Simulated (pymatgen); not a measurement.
# Which form of K₂TiSi₃O₉?

K₂TiSi₃O₉ is shown here in two structures: hexagonal P6₃/m with a = 6.774 Å and c = 9.922 Å, and trigonal R3 with a = 10.012 Å and c = 14.841 Å. Both X-ray powder patterns were calculated from the crystal structure from 1° to 35° for Cu Kα radiation (1.5418 Å) (kinematic theory, neutral, spherical atoms, B factors of 0.8 to 1.0 Å²). Lines under 0.5 % of the strongest are left out.

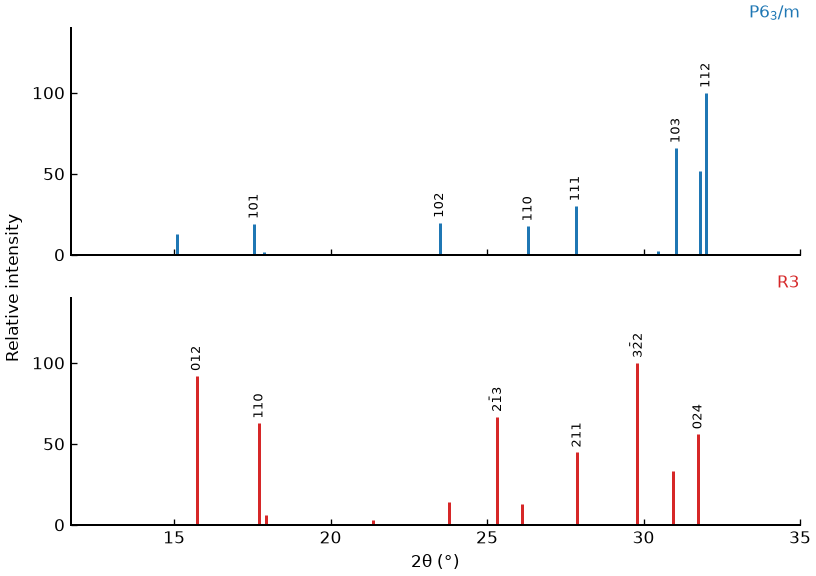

A line at 29.80° (100 %) points to R3: P6₃/m has none within 0.6° of it. The P6₃/m form takes 13.1 Å³ an atom, the R3 form 14.3 Å³. The simulation doesn't tell which of the two is stable.

Wall times of the underlying runs (pymatgen, X-ray powder pattern, K2TiSi3O9): 2 runs, 1.2 to 1.3 s each, on 1 thread of Arm Neoverse V2, shared host.
